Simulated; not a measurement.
# Relaxation around a Na interstitial in BP

A Na interstitial in BP, a crystal with space group F4̄3m: charge state +1, in a supercell of 55 atoms. The atoms were relaxed with r²SCAN.

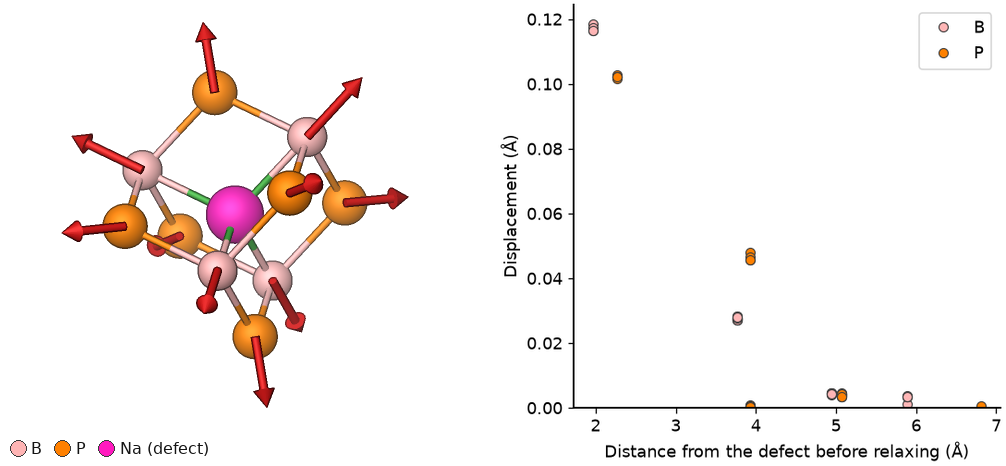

Left: the surroundings of the defect before relaxing, with arrows 13 times as long as the displacements. Right: how far each other atom moves.

The nearest neighbours of the Na atom are four B. Their distance from it grows from 1.96 to 2.08 Å on average. The largest displacement of another atom is 0.12 Å; beyond 4.8 Å, half the shortest distance between a defect and its periodic image, no atom moves by more than 0.01 Å.

Run time: 1.9 min on 4 threads of Arm Neoverse V2, shared host (relaxation of atoms, r2SCAN, NaB27P27, 55 atoms, charge +1, k-mesh 2×2×2, cutoff 500 eV).
